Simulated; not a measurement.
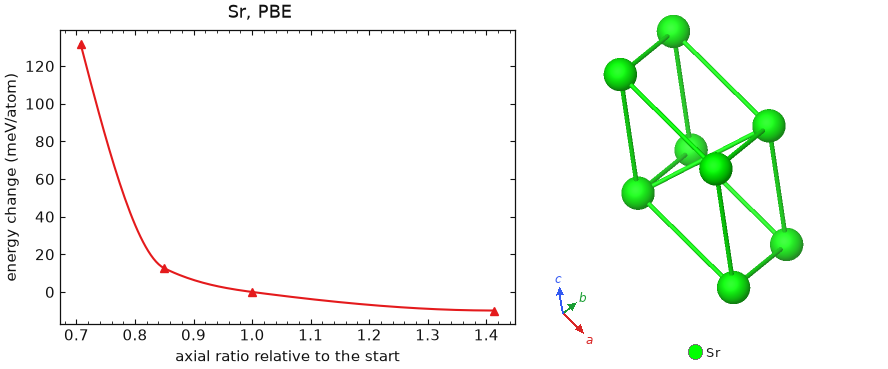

The plot gives the computed energy change against relative axial ratio for Sr, space group Im-3m (No. 229). The cell is drawn beside the plot.

The given structure:
```yaml
crystal:
  lattice:
    - [-2.42500, 2.42500, 2.42500]
    - [2.42500, -2.42500, 2.42500]
    - [2.42500, 2.42500, -2.42500]
  atoms:
    - { symbol: Sr, position: [0.00000, 0.00000, 0.00000] }
```

Computed with an electronic-structure code: deformation of a crystal at fixed volume, lengths along the axis scaled against those across it, fractional coordinates fixed, by plane-wave density functional theory with PAW datasets, free energies less that of the undisturbed cell, pressure positive in compression; scalar-relativistic. Level: PBE, no spin polarisation.

```csv
setting,value
wave cutoff,420 eV
k mesh,16×16×16
occupations,Gaussian
smearing width,0.15 eV
k shift,"(0, 0, 0) (mesh steps)"
start,as given
path,tetragonal
axis direction,"(0, 0, 1) (Cartesian unit vector)"
```

From this curve and the settings, what does the calculation give for the pressure at the same points?

The pressure goes from 0.069 GPa at relative axial ratio 0.707 to −0.423 GPa at 1.414, not monotonically, with a low of −0.573 GPa at 1.000.

```json
{"axial ratio relative to the start": "0.707", "pressure (GPa)": "0.069"}
{"axial ratio relative to the start": "0.850", "pressure (GPa)": "-0.412"}
{"axial ratio relative to the start": "1.000", "pressure (GPa)": "-0.573"}
{"axial ratio relative to the start": "1.414", "pressure (GPa)": "-0.423"}
```

Keep in mind: reference crystal is not relaxed.

Run times: 4 of the runs behind this (PBE single point) took 3.7 to 13 s of wall time each, on one thread (processor not recorded). The program was a development build.
